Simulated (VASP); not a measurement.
# Band structure of FeAs by spin

Westerveldite (FeAs) in the orthorhombic space group Pnma, with a = 5.714 Å, b = 3.554 Å and c = 6.055 Å. An LDA+U calculation by VASP (4 × 6 × 4 k-points). The cell of 8 atoms carries a moment of 11.79 μB. Zero is the Fermi level, the same for both spins.

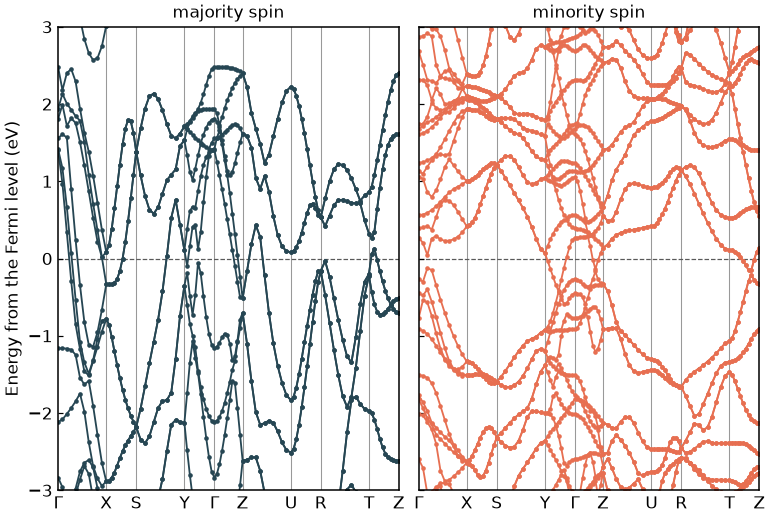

Four majority bands cross the Fermi level. Two minority bands cross the Fermi level. The bands are those of this one magnetic state; whether another order of the moments lies lower isn't tested here. Spin–orbit coupling isn't included.

Run time: 1.7 min on 4 MPI ranks of Intel Xeon 6975P-C (Granite Rapids), shared host (VASP, SCF and bands, LDA+U, spin-polarised, FeAs, 8 atoms, k-mesh 4×6×4, cutoff 400 eV).
